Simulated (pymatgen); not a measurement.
# Diffraction lines of CeAl₃Cu

CeAl₃Cu is tetragonal, space group I4mm (No. 107). The neutron powder pattern was calculated from the crystal structure from 10° to 60° for neutrons of 1.225 Å (kinematic theory, the nuclei alone scatter, B factors of 0.3 to 0.4 Å²). Lines under 1 % of the strongest are left out.

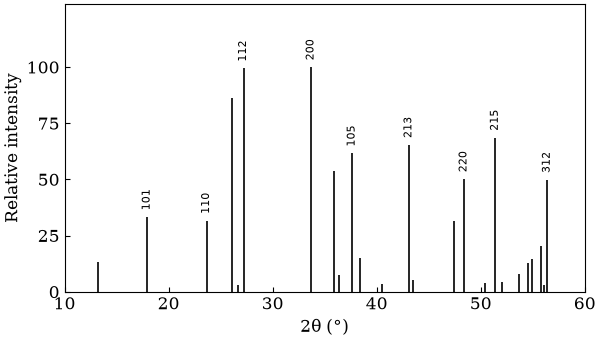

**(200) stands at 33.70° and (008) at 54.93°. What are a and c of this tetragonal cell?** (200) gives a = d√(h² + k²) = 2.113 × 2.000 = 4.23 Å; (008) gives c = 8d = 8 × 1.328 = 10.62 Å.

**What d belongs to the highest line, at 2θ = 33.70°?** d = λ / (2 sin θ) = 1.2250 / (2 × sin 16.850°) = 2.113 Å; the planes are (200).

**Where would the line at 47.42° stand with neutrons of 1.54 Å?** The spacing stays at 1.523 Å, so sin θ = 1.54 / (2 × 1.523) = 0.5056 and 2θ = 60.7°.

The run (pymatgen, neutron powder pattern, CeAl3Cu) took 1.6 s on 1 thread of Arm Neoverse V1, shared host.
